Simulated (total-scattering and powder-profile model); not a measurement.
# SiO₂: G(r) from the crystal structure

Cristobalite (SiO₂), tetragonal, space group P4₁2₁2 (No. 92), a = 4.982 Å and c = 6.963 Å. The reduced pair distribution function G(r) below was computed from this structure for neutrons, with data up to Q = 22 Å⁻¹.

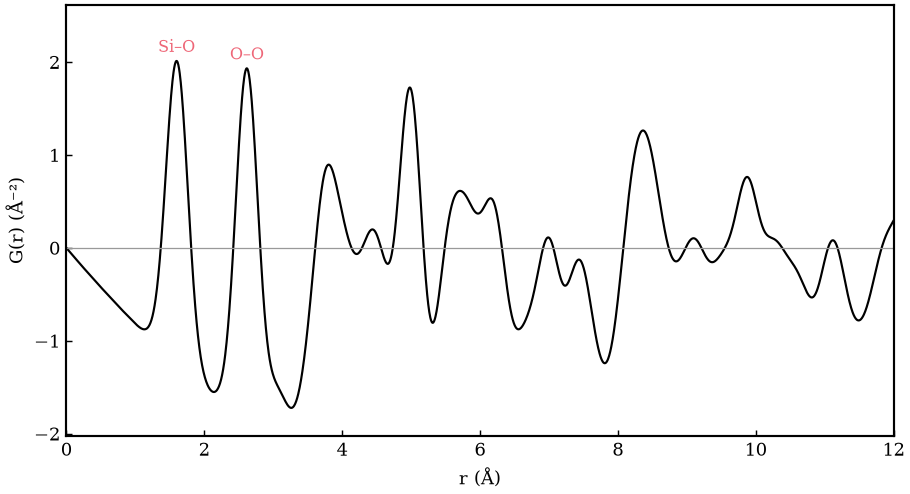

The first peak, at 1.60 Å, comes from Si–O pairs: in the structure Si has four O neighbours at 1.61 Å. Next come O–O pairs at 2.60 to 2.66 Å. The crystal is a sphere 24 Å across. Pairs farther apart than that don't exist, so G(r) dies out towards it.
